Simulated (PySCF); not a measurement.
# NBrO (nitrosyl bromide): M06-2X/STO-3G

Aim: the vertical ionisation energy of NBrO (nitrosyl bromide) at M06-2X/STO-3G, from 2 runs. Input form: a Python script.

Program for the calculation: PySCF 2.14.0.

6 further runs of the same task are left out: 6 set aside as unsound or not needed.

### Step 1. The system as given

The species is NBrO (3 atoms), meant as a singlet with charge 0. SMILES: `O=NBr`. The coordinates come from a PBE0-D4/def2-TZVP relaxation.

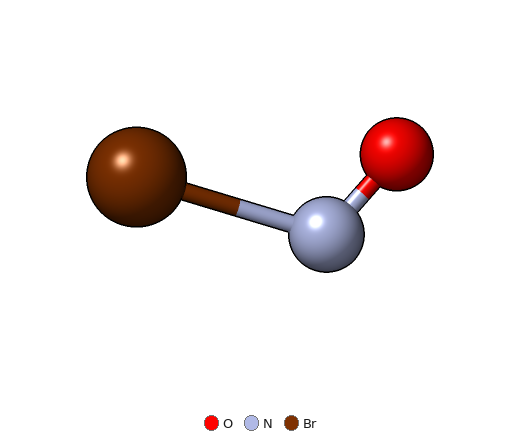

Viewed from a chosen angle; oxygen red, nitrogen light blue, bromine brown.

### Step 2. A single-point energy at M06-2X/STO-3G

Input file geometry.xyz:

```xyz
3
BrNO
O      0.941780    -0.646800     0.448530
N     -0.044940    -0.636480    -0.092930
Br    -0.896840     1.283280    -0.355590
```

Input file calc.py:

```python
from pyscf import gto, dft

mol = gto.M(
    atom='geometry.xyz',
    basis='sto-3g',
    verbose=3,
    max_memory=1860,
)

mf = dft.RKS(mol, xc='m06-2x')
mf.grids.level = 5
mf.conv_tol = 1e-10
mf.kernel()
if not mf.converged:
    mf = mf.newton().run(mf.mo_coeff, mf.mo_occ)

etot = mf.e_tot
print('E(%s) = %.9f' % ('M06-2X', etot))
```

On the command line:

```bash
OMP_NUM_THREADS=1 python calc.py
```

Output:

```text
converged SCF energy = -2674.14489829865
E(M06-2X) = -2674.144898299
```

It took 4.8 s on 1 thread of Arm Neoverse V2, shared host; peak memory 0.23 GiB.

### Step 3. The doublet cation, same level

Input file job.py:

```python
from pyscf import gto, dft

mol = gto.M(
    atom='''
O    0.941780  -0.646800   0.448530
N   -0.044940  -0.636480  -0.092930
Br  -0.896840   1.283280  -0.355590
''',
    charge=1,
    basis='sto-3g',
    spin=1,
    max_memory=1860,
    verbose=4,
)

ks = dft.UKS(mol, xc='m06-2x')
ks.grids.level = 5
ks.conv_tol = 1e-10
ks.kernel()
if not ks.converged:
    ks = ks.newton().run(ks.mo_coeff, ks.mo_occ)

energy = ks.e_tot
print('Final energy', energy)
```

On the command line:

```bash
OMP_NUM_THREADS=1 python job.py
```

Output:

```text
PySCF version 2.14.0

[INPUT] num. atoms = 3
[INPUT] num. electrons = 49
[INPUT] charge = 1
[INPUT] spin (= nelec alpha-beta = 2S) = 1
[INPUT] symmetry False subgroup None
[INPUT] Mole.unit = angstrom
[INPUT] Symbol           X                Y                Z      unit          X                Y                Z       unit  Magmom
[INPUT]  1 O      0.941780000000  -0.646800000000   0.448530000000 AA    1.779706269593  -1.222274857369   0.847598858651 Bohr   0.0
[INPUT]  2 N     -0.044940000000  -0.636480000000  -0.092930000000 AA   -0.084924292038  -1.202772883763  -0.175612248756 Bohr   0.0
[INPUT]  3 Br    -0.896840000000   1.283280000000  -0.355590000000 AA   -1.694781977555   2.425047741132  -0.671967712634 Bohr   0.0

nuclear repulsion = 140.795785586863
number of shells = 14
number of NR pGTOs = 84
number of NR cGTOs = 28
basis = sto-3g
ecp = {}

******** <class 'pyscf.dft.uks.UKS'> ********
method = UKS
initial guess = minao
damping factor = 0
level_shift factor = 0
DIIS = <class 'pyscf.scf.diis.CDIIS'>
diis_start_cycle = 1
diis_space = 8
diis_damp = 0
SCF conv_tol = 1e-10
SCF conv_tol_grad = None
SCF max_cycles = 50
direct_scf = True
direct_scf_tol = 1e-13
number electrons alpha = 25  beta = 24
XC library pyscf.dft.libxc version 7.0.0
    S. Lehtola, C. Steigemann, M. J.T. Oliveira, and M. A.L. Marques.,  SoftwareX 7, 1–5 (2018)
XC functionals = m06-2x
    Y. Zhao and D. G. Truhlar.,  Theor. Chem. Acc. 120, 215 (2008)
    Y. Zhao and D. G. Truhlar.,  Theor. Chem. Acc. 120, 215 (2008)
radial grids:
    Treutler-Ahlrichs [JCP 102, 346 (1995); DOI:10.1063/1.469408] (M4) radial grids

[... 12 lines left out ...]
WARN: HOMO -0.424023075497506 >= LUMO -0.424023075497485
[... 94 lines left out ...]
converged SCF energy = -2673.83707648766  <S^2> = 0.75559734  2S+1 = 2.0055895
Final energy -2673.8370764876563
```

It took 15 s on 1 thread of Arm Neoverse V2, shared host; peak memory 0.24 GiB.

### Step 4. Outcome

Level: M06-2X/STO-3G.

| quantity | value |
| --- | --- |
| singlet NBrO: total energy | -2674.14490 Eh |
| singlet NBrO: dipole moment | 1.73 D |
| singlet NBrO: HOMO energy | -6.10 eV |
| singlet NBrO: LUMO energy | 0.72 eV |
| singlet NBrO: HOMO–LUMO gap | 6.82 eV |
| doublet cation: total energy | -2673.83708 Eh |
| doublet cation: HOMO energy (highest over α and β) | -15.42 eV |
| doublet cation: LUMO energy (lowest over α and β) | -10.43 eV |
| doublet cation: ⟨S²⟩ | 0.756 |
| vertical ionisation energy (to the doublet cation) | 8.376 eV |

**Reading.** Removing an electron at fixed nuclei costs 8.38 eV (193 kcal/mol). −ε(HOMO) before ionisation, 6.10 eV, is 2.28 eV below this ionisation energy. In a minimal basis such a difference can be off by several eV, whatever the method. Mulliken charges (singlet NBrO) run from -0.12 on Br3 to +0.11 on N2.
